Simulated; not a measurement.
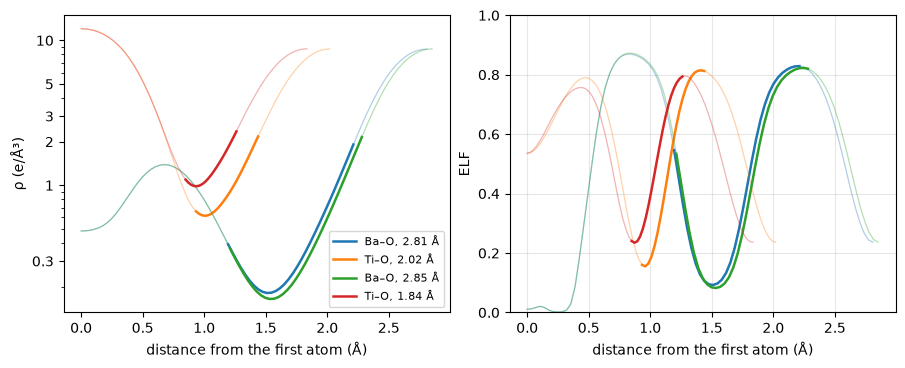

Figure. BaTiO₃. Valence pseudo-density and ELF along straight lines between neighbouring atoms. Thin, pale parts lie inside the atomic spheres.

Space group P4mm; a point of a scan over the structure, not its minimum; not relaxed (largest force 0.4 eV/Å); computed pressure about 2 GPa in this cell; computed without spin polarisation; Hubbard U of 4 eV on Ti d only; PAW files of the earlier set (soft_1).

These are results of an electronic-structure code, DFT PBE+U, scalar-relativistic, plane waves, PAW, not measurements.

In a PAW calculation such maps are meaningful between the atoms, not at the nuclei.

Question: Compare the contacts.

Answer: Ba–O (2.81 Å): ρ is about 0.2 e/Å³ halfway; the ELF is about 0.15 at the midpoint; a closed-shell, largely ionic contact.
Ti–O (2.02 Å): ρ at the midpoint is about 0.62 e/Å³; the ELF peaks at about 0.80 in the valence shell of O, 0.6 Å from its nucleus, and is about 0.20 at the midpoint: no shared electron pair shows on this line.
Ba–O (2.85 Å): the density is about 0.19 e/Å³ at the midpoint; the ELF is about 0.10 at the midpoint (a largely ionic contact).
Ti–O (1.84 Å): ρ is about 0.99 e/Å³ halfway; the ELF peaks at about 0.80 in the valence shell of O, 0.6 Å from its nucleus, and is about 0.25 at the midpoint; no shared electron pair shows on this line.

Run time: the PBE+U single point behind this (5 atoms in its input) took 25 s of wall time on 2 threads of Arm Neoverse N1, with a peak memory of 0.5 GiB. Launch command: `dft run input.yaml --threads 2 --pin off --max-ram 4096MiB --backend cpu --events-out ev --progress --plain --runs-dir out`. The host was shared, and the program was a development build.
